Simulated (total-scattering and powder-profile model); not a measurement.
# Distances between atoms in Bi₂Rh: the function G(r)

Bi₂Rh (space group P1̄, No. 2), a = 6.743 Å, b = 7.030 Å, c = 7.067 Å, α = 104.8°, β = 100.7° and γ = 105.8°. Total scattering of X-rays by this structure would give the G(r) below, computed and cut at Q = 18 Å⁻¹.

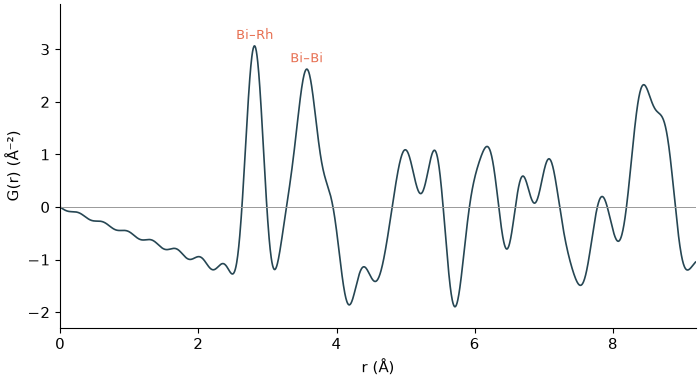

Bi–Rh pairs make the first peak, at 2.81 Å. In the structure Bi has on average 3.5 Rh neighbours at 2.71 to 2.87 Å. Rh–Rh pairs at 2.87 to 2.91 Å and Rh–Rh pairs at 3.11 Å lie under the same peak or beside it. Next come Bi–Bi pairs at 3.29 to 3.97 Å and Rh–Rh pairs at 3.92 Å. Below the first distance there are no pairs, so G(r) falls along −4πρ₀r, here with ρ₀ = 0.040 atoms/Å³; the ripples on that line and between the peaks come from the cut at Q = 18 Å⁻¹. With X-rays a pair counts by the product of its electrons: Bi–Bi weighs 3.4 times as much as Rh–Rh.

| pair | distance (Å) | neighbours per first atom |
| --- | --- | --- |
| Bi–Rh | 2.71 to 2.87 | 3.5 |
| Rh–Rh | 2.87 to 2.91 | 1 |
| Rh–Rh | 3.11 | 1 |
| Bi–Bi | 3.29 to 3.97 | 9.5 |
| Rh–Rh | 3.92 | 1 |
| Bi–Rh | 4.30 to 4.38 | 0.5 |
| Rh–Rh | 4.31 to 4.60 | 4 |
